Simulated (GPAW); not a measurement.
**Local fields in the dielectric function of LiF (Griceite)**

What do local fields and a kernel do to the response of LiF (Griceite)?

Program: GPAW 26.7.0. Level of theory: PBE and many-body steps on it, plane waves. Results are calculated unless marked as measured.

## (1) Set-up

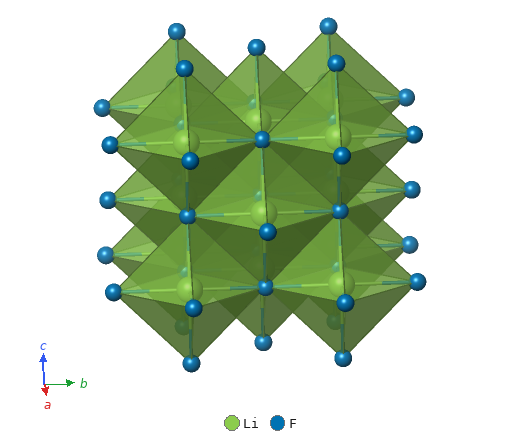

The starting structure, seen slightly off an axis (lithium green, fluorine blue). This picture shows the conventional cell, with its axes. Some periodic images of atoms are drawn too.

Structure file:

```cif
data_structure
_symmetry_space_group_name_H-M 'Fm-3m'
_symmetry_Int_Tables_number 225
_cell_length_a 4.0280
_cell_length_b 4.0280
_cell_length_c 4.0280
_cell_angle_alpha 90.000
_cell_angle_beta 90.000
_cell_angle_gamma 90.000
_cell_volume 65.35
loop_
_atom_site_label
_atom_site_type_symbol
_atom_site_symmetry_multiplicity
_atom_site_Wyckoff_symbol
_atom_site_fract_x
_atom_site_fract_y
_atom_site_fract_z
_atom_site_occupancy
Li1 Li 4 a 0.00000 0.00000 0.00000 1
F1 F 4 b 0.50000 0.00000 0.00000 1
```

The cell and positions come from the Crystallography Open Database and are kept as given unless a step says otherwise.

## (2) Empty states on the mesh, 10×10×10 mesh, 21 bands

This step: GPAW 26.7.0; DFT, PBE, plane waves, PAW.

The sums over transitions need many empty states on a uniform mesh; this step solves for them.

Contents of run.py:

```python
import json
import numpy as np
from gpaw.mpi import world
from gpaw import GPAW

calc = GPAW('gs.gpw').fixed_density(kpts={'size': (10, 10, 10), 'gamma': True},
    nbands=27,
    convergence={'bands': 21},
    txt='nscf.txt')
calc.write('full.gpw', mode='all')
res = {}
kpts = calc.get_ibz_k_points()
res['kpts'] = kpts
res['eigenvalues'] = [calc.get_eigenvalues(kpt=k) for k in range(len(kpts))]
res['n_electrons'] = calc.get_number_of_electrons()

if world.rank == 0:
    with open('result.json', 'w') as f:
        json.dump(res, f, default=lambda x: x.tolist())
```

On the command line:

```
$ mpirun -n 4 gpaw python run.py
```

Numbers of over 12 decimals in the logs are rounded to 6 here.

The program printed:

```text
Diagonalizing LCAO Hamiltonian
Converting LCAO to pw mode
convergence criteria:
- Maximum integral of absolute [eigenst]ate change: 4e-08 eV^2 / valence electron
maximum number of iterations: 100

SCF iterations
|iter     |     time |      energy | eigst |  dens |
|iter:   1|  |             | +3.48 |       |
|iter:   2|  |             | +1.79 |       |
|iter:   3|  |             | -0.57 |       |
|iter:   4|  |             | -2.29 |       |
|iter:   5|  |             | -4.19 |       |
|iter:   6|  |             | -5.65 |       |
|iter:   7|  |             | -6.99 |       |
|iter:   8|  |             | -7.79c|       |
SCF steps: 8
  __  _  _
 | _ |_)|_||  |
 |__||  | ||/\| - 26.7.0

Input parameters:
  mode=PW(ecut=600.0),
  convergence={'bands': 21},
  gpts=array([18, 18, 18]),
  kpts=MonkhorstPack(size=(10, 10, 10), gamma=True),
  maxiter=100,
  nbands=27,
  occupations=Occupations(name='fermi-dirac', width=0.001, fixmagmom=False),
  parallel={},
  xc=XC(name='PBE')
# Writing to full.gpw (mode='all')
  [... matrices ...]

timing:  # [seconds]
  Total: 0.031  # ━━━━━━━━━━━━━━━━━━━━━━━━━━━━━━━━━━━━━━━━━━━━━━━━━━━━━━━━━━━
```

Wall time 5.4 s (4 MPI ranks of Arm Neoverse V2, shared host); peak memory 0.61 GiB.

Numbers from this step:

| Quantity | Value |
| --- | --- |
| gap | 9.070 eV |
| k of the valence top | 0, 0, 0 |
| k of the conduction bottom | 0, 0, 0 |
| least direct gap | 9.070 eV |
| k points computed | 47 |
| lowest point of the top converged band, above the valence top | 53.8956 eV |

On this mesh the gap is 9.070 eV.

## (3) RPA response

The response function is computed on a frequency grid, with local fields up to the given cutoff.

This step: linear response, RPA, on PBE, plane waves, PAW.

Contents of run.py:

```python
import json
import numpy as np
from gpaw.mpi import world
from gpaw.response.df import DielectricFunction

df = DielectricFunction('full.gpw',
    ecut=50,
    nbands=21,
    eta=0.2,
    frequencies={'type': 'nonlinear', 'domega0': 0.05, 'omega2': 10.0},
    intraband=False,
    txt='df.txt')
res = {'optical': {}, 'eels': []}
for d in 'x':
    y0, y = df.get_dielectric_function(direction=d, xc='RPA', filename=None)
    res['optical'][d] = [y0.real, y0.imag, y.real, y.imag]
res['w'] = df.get_frequencies()
for q_c in [[0.1, 0, 0], [0.2, 0, 0], [0.5, 0, 0], [0.8, 0, 0], [1.2, 0, 0]]:
    res['eels'].append(df.get_eels_spectrum(q_c=q_c, xc='RPA', filename=None))

if world.rank == 0:
    with open('result.json', 'w') as f:
        json.dump(res, f, default=lambda x: x.tolist())
```

On the command line:

```
$ mpirun -n 4 gpaw python run.py
```

The program printed:

```text
Using integrator: PointIntegrator
NonLinearFrequencyDescriptor(from 0.000 to 85.992 eV, 378 points)
Nonperiodic BCs:  [False False False]
Using integrator: PointIntegrator
NonLinearFrequencyDescriptor(from 0.000 to 85.992 eV, 378 points)
Nonperiodic BCs:  [False False False]

Calculating chi0 body with:
    Ground state adapter containing:
    Number of spins: 1
    Number of kpoints: 1000
    Number of irreducible kpoints: 47
    Number of completely occupied states: 4
    Number of partially occupied states: 4
    Occupied states memory: 0.35595703125 M / cpu

    Linear response parametrization:
    q_c: [0.0, 0.0, 0.0]
    Number of frequency points: 378
    Planewave cutoff: 50.0
    Number of bands: 21
    Number of planewaves: 15
    Broadening (eta): 0.2
    comm.size: 4
    kncomm.size: 4
    blockcomm.size: 1

    Memory estimate of potentially large arrays:
        chi0_wGG: 1.297760 M / cpu
Integrating chi0 body.

Symmetries of q_c:
    Direct symmetries (Uq -> q): 48
    Indirect symmetries (TUq -> q): 0
In total 48 allowed symmetries.

  [... matrices ...]
47 groups of equivalent kpoints. 95.3% reduction.

Integral kind: spectral function

Calculating chi0 optical extensions with:
    Ground state adapter containing:
    Number of spins: 1
    Number of kpoints: 1000
    Number of irreducible kpoints: 47
    Number of completely occupied states: 4
    Number of partially occupied states: 4
    Occupied states memory: 0.35595703125 M / cpu

    Linear response parametrization:
    Number of frequency points: 378
    Planewave cutoff: 50.0
    Number of bands: 21
    Number of planewaves: 15
    Broadening (eta): 0.2
Integrating chi0 head and wings.

Symmetries of q_c:
    Direct symmetries (Uq -> q): 48
    Indirect symmetries (TUq -> q): 0
In total 48 allowed symmetries.

  [... matrices ...]
47 groups of equivalent kpoints. 95.3% reduction.

Integral kind: spectral function wings

Calculating chi0 body with:
    Ground state adapter containing:
    Number of spins: 1
    Number of kpoints: 1000
    Number of irreducible kpoints: 47
    Number of completely occupied states: 4
    Number of partially occupied states: 4
    Occupied states memory: 0.35595703125 M / cpu

    Linear response parametrization:
    q_c: [0.1, 0.0, 0.0]
    Number of frequency points: 378
    Planewave cutoff: 50.0
    Number of bands: 21
    Number of planewaves: 15
    Broadening (eta): 0.2
    comm.size: 4
    kncomm.size: 4
    blockcomm.size: 1

    Memory estimate of potentially large arrays:
        chi0_wGG: 1.297760 M / cpu
Integrating chi0 body.

Symmetries of q_c:
    Direct symmetries (Uq -> q): 6
    Indirect symmetries (TUq -> q): 0
In total 6 allowed symmetries.

  [... matrices ...]
220 groups of equivalent kpoints. 78.0% reduction.

Integral kind: spectral function

[... 4 further calls ...]
```

The job ended after 5.8 s (4 MPI ranks; peak memory 0.75 GiB; 23 s of CPU time).

Numbers from this step:

```
ε at zero frequency           : 1.935
the same without local fields : 2.016
```

The static value is 1.93.

The ε₂ has structure finer than the step of the table below, so its rows give means over 2 eV, whole bins alone (the curve runs from 0 to 39.8 eV). Peaks (eV: height): xx, no local fields 11.6: 2.42, 17.2: 2.17, 19.6: 3.16; xx, local fields 11.6: 2.36, 17.2: 1.78, 21.8: 2.79.

RPA, broadening 0.2 eV. Table of ε₂ by photon energy; means over each step:

| photon energy (eV) | xx, no local fields | xx, local fields |
| --- | --- | --- |
| 2 | 0.00384 | 0.00359 |
| 4 | 0.00912 | 0.00856 |
| 6 | 0.0195 | 0.0185 |
| 8 | 0.0683 | 0.0668 |
| 10 | 0.913 | 0.911 |
| 12 | 1.93 | 1.86 |
| 14 | 1.01 | 0.923 |
| 16 | 0.960 | 0.735 |
| 18 | 1.49 | 1.18 |
| 20 | 2.64 | 1.78 |
| 22 | 1.22 | 1.73 |
| 24 | 0.329 | 0.348 |
| 26 | 0.341 | 0.319 |
| 28 | 0.316 | 0.289 |
| 30 | 0.304 | 0.274 |
| 32 | 0.278 | 0.250 |
| 34 | 0.248 | 0.224 |
| 36 | 0.320 | 0.232 |
| 38 | 0.473 | 0.328 |

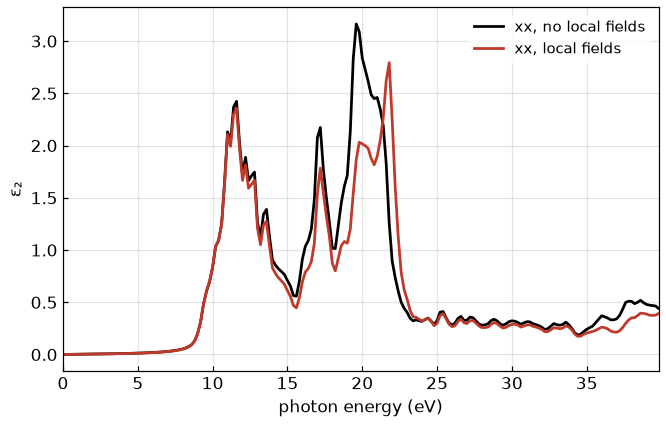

ε₂ against photon energy.

The loss function, xx has structure finer than the step of the table below, so its rows give means over 2.5 eV, whole bins alone (the curve runs from 0 to 39.8 eV). Peaks (eV: height): 13.00: 0.517, 23.40: 2.66.

Optical limit, local fields. The loss function, xx by energy loss; means over each step:

| energy loss (eV) | loss function, xx |
| --- | --- |
| 2.5 | 0.00120 |
| 5.0 | 0.00293 |
| 7.5 | 0.00769 |
| 10.0 | 0.0884 |
| 12.5 | 0.363 |
| 15.0 | 0.287 |
| 17.5 | 0.288 |
| 20.0 | 0.325 |
| 22.5 | 1.13 |
| 25.0 | 1.12 |
| 27.5 | 0.545 |
| 30.0 | 0.417 |
| 32.5 | 0.344 |
| 35.0 | 0.268 |
| 37.5 | 0.289 |

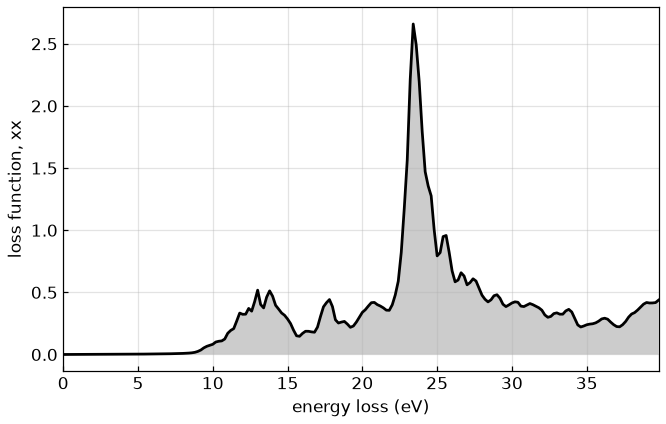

Loss function, xx, plotted against energy loss.

The -Im 1/eps(q) has structure finer than the step of the table below, so its rows give means over 5 eV, whole bins alone (the curve runs from 0 to 39.8 eV). Peaks (eV: height): q = 0.270 1/A 13.8: 0.502, 23.6: 2.55; q = 0.540 1/A 13.8: 0.483, 23.4: 2.43; q = 1.351 1/A 23.4: 1.46; q = 2.161 1/A 23.6: 0.703, 33.6: 0.261; q = 3.242 1/A 23.4: 0.153.

RPA, local fields; q along the first reciprocal vector. The -Im 1/eps(q) by energy loss; means over each step:

| energy loss (eV) | q = 0.270 1/A | q = 0.540 1/A | q = 1.351 1/A | q = 2.161 1/A | q = 3.242 1/A |
| --- | --- | --- | --- | --- | --- |
| 5 | 0.00305 | 0.00269 | 0.00139 | 6.7e-4 | 2.7e-4 |
| 10 | 0.110 | 0.0862 | 0.0182 | 0.00831 | 0.00506 |
| 15 | 0.311 | 0.306 | 0.188 | 0.0611 | 0.0260 |
| 20 | 0.340 | 0.339 | 0.288 | 0.151 | 0.0499 |
| 25 | 1.16 | 1.04 | 0.598 | 0.287 | 0.0726 |
| 30 | 0.434 | 0.422 | 0.299 | 0.155 | 0.0572 |
| 35 | 0.288 | 0.296 | 0.309 | 0.216 | 0.0956 |

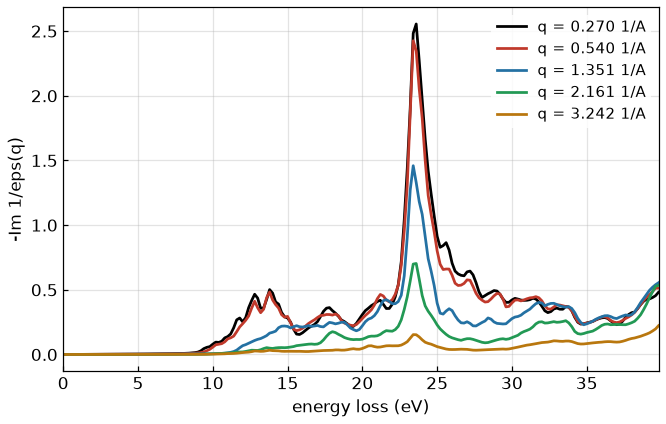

-Im 1/eps(q), plotted against energy loss.

## (4) ALDA response

This step: linear response, ALDA, on PBE, plane waves, PAW.

Edit run.py of step 3 so:

```diff
@@ -14,7 +14,7 @@
 for d in 'x':
-    y0, y = df.get_dielectric_function(direction=d, xc='RPA', filename=None)
+    y0, y = df.get_dielectric_function(direction=d, xc='ALDA', filename=None)
     res['optical'][d] = [y0.real, y0.imag, y.real, y.imag]
 res['w'] = df.get_frequencies()
-for q_c in [[0.1, 0, 0], [0.2, 0, 0], [0.5, 0, 0], [0.8, 0, 0], [1.2, 0, 0]]:
-    res['eels'].append(df.get_eels_spectrum(q_c=q_c, xc='RPA', filename=None))
+for q_c in [[0.5, 0, 0]]:
+    res['eels'].append(df.get_eels_spectrum(q_c=q_c, xc='ALDA', filename=None))
```

On the command line:

```
$ mpirun -n 4 gpaw python run.py
```

The program printed:

```text
Using integrator: PointIntegrator
NonLinearFrequencyDescriptor(from 0.000 to 85.992 eV, 378 points)
Nonperiodic BCs:  [False False False]
Using integrator: PointIntegrator
NonLinearFrequencyDescriptor(from 0.000 to 85.992 eV, 378 points)
Nonperiodic BCs:  [False False False]

Calculating chi0 body with:
    Ground state adapter containing:
    Number of spins: 1
    Number of kpoints: 1000
    Number of irreducible kpoints: 47
    Number of completely occupied states: 4
    Number of partially occupied states: 4
    Occupied states memory: 0.35595703125 M / cpu

    Linear response parametrization:
    q_c: [0.0, 0.0, 0.0]
    Number of frequency points: 378
    Planewave cutoff: 50.0
    Number of bands: 21
    Number of planewaves: 15
    Broadening (eta): 0.2
    comm.size: 4
    kncomm.size: 4
    blockcomm.size: 1

    Memory estimate of potentially large arrays:
        chi0_wGG: 1.297760 M / cpu
Integrating chi0 body.

Symmetries of q_c:
    Direct symmetries (Uq -> q): 48
    Indirect symmetries (TUq -> q): 0
In total 48 allowed symmetries.

  [... matrices ...]
47 groups of equivalent kpoints. 95.3% reduction.

Integral kind: spectral function

Calculating chi0 optical extensions with:
    Ground state adapter containing:
    Number of spins: 1
    Number of kpoints: 1000
    Number of irreducible kpoints: 47
    Number of completely occupied states: 4
    Number of partially occupied states: 4
    Occupied states memory: 0.35595703125 M / cpu

    Linear response parametrization:
    Number of frequency points: 378
    Planewave cutoff: 50.0
    Number of bands: 21
    Number of planewaves: 15
    Broadening (eta): 0.2
Integrating chi0 head and wings.

Symmetries of q_c:
    Direct symmetries (Uq -> q): 48
    Indirect symmetries (TUq -> q): 0
[...]
(0,0)   1.00000000  1.00000000  yes
      (1,-1)  0.00000000  0.00000000  yes
      (1,0)   0.00000000  0.00000000  yes
[...]
In total: 1.000000 of the surface norm square is covered on average
      In total: 1.000000 of the surface norm square could be covered on average

    RSHE of atom 1
      (l,m)   max weight  avg weight  included
[...]
In total: 1.000000 of the surface norm square is covered on average
      In total: 1.000000 of the surface norm square could be covered on average

  [... matrices ...]

Calculating chi0 body with:
    Ground state adapter containing:
    Number of spins: 1
    Number of kpoints: 1000
    Number of irreducible kpoints: 47
    Number of completely occupied states: 4
    Number of partially occupied states: 4
    Occupied states memory: 0.35595703125 M / cpu

    Linear response parametrization:
    q_c: [0.5, 0.0, 0.0]
    Number of frequency points: 378
    Planewave cutoff: 50.0
    Number of bands: 21
    Number of planewaves: 14
    Broadening (eta): 0.2
    comm.size: 4
    kncomm.size: 4
    blockcomm.size: 1

    Memory estimate of potentially large arrays:
        chi0_wGG: 1.130493 M / cpu
Integrating chi0 body.

Symmetries of q_c:
    Direct symmetries (Uq -> q): 12
    Indirect symmetries (TUq -> q): 0
In total 12 allowed symmetries.

  [... matrices ...]
116 groups of equivalent kpoints. 88.4% reduction.

Integral kind: spectral function

Calculating ALDA kernel
Calculating f(G)
    Calculating PAW corrections

    RSHE of atom 0
      (l,m)   max weight  avg weight  included
[...]
In total: 1.000000 of the surface norm square is covered on average
      In total: 1.000000 of the surface norm square could be covered on average

    RSHE of atom 1
      (l,m)   max weight  avg weight  included
[...]
(4,1)   0.00000000  0.00000000  yes
      (4,2)   0.00000000  0.00000000  yes
[... further lines of this kind ...]
      In total: 1.000000 of the surface norm square is covered on average
      In total: 1.000000 of the surface norm square could be covered on average
```

Wall time 3.3 s (4 MPI ranks); peak memory 0.57 GiB.

This step gave:

* ε at zero frequency: 1.973
* the same without local fields: 2.016

The static value is 1.97.

The ε₂ has structure finer than the step of the table below, so its rows give means over 2.5 eV, whole bins alone (the curve runs from 0 to 39.8 eV). Peaks (eV: height): xx, no local fields 11.60: 2.42, 17.20: 2.17, 19.60: 3.16; xx, local fields 11.60: 2.38, 17.20: 1.91, 19.80: 2.60.

ALDA, broadening 0.2 eV. The ε₂ by photon energy; means over each step:

| photon energy (eV) | xx, no local fields | xx, local fields |
| --- | --- | --- |
| 2.5 | 0.00500 | 0.00482 |
| 5.0 | 0.0134 | 0.0130 |
| 7.5 | 0.0466 | 0.0458 |
| 10.0 | 0.956 | 0.953 |
| 12.5 | 1.71 | 1.67 |
| 15.0 | 0.792 | 0.732 |
| 17.5 | 1.44 | 1.24 |
| 20.0 | 2.51 | 2.21 |
| 22.5 | 0.845 | 0.996 |
| 25.0 | 0.333 | 0.339 |
| 27.5 | 0.322 | 0.315 |
| 30.0 | 0.307 | 0.294 |
| 32.5 | 0.278 | 0.264 |
| 35.0 | 0.266 | 0.239 |
| 37.5 | 0.431 | 0.361 |

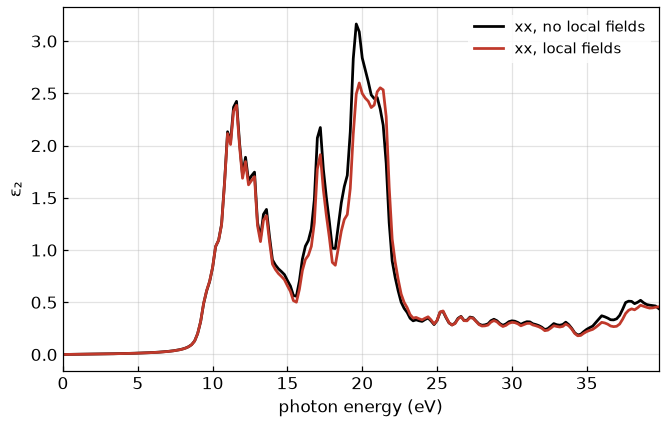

ε₂ against photon energy.

[end of part 1 of 2]

[Paths, hosts, dates, memory and timing lines, banners, echoed tables and standing remarks are left out of the program output.]

[Logs are printed without paths, hosts, clocks, repeated set-up lines and the standing remarks that a program may print on its own settings, such as how far it seeks lower states.]

[Runs of the session that timed out or met a known fault of the program may be left out.]

[Hosts, paths, dates, database ids (printed as entryN), source tags and the programs' standing remarks are cut or masked in the printed files.]
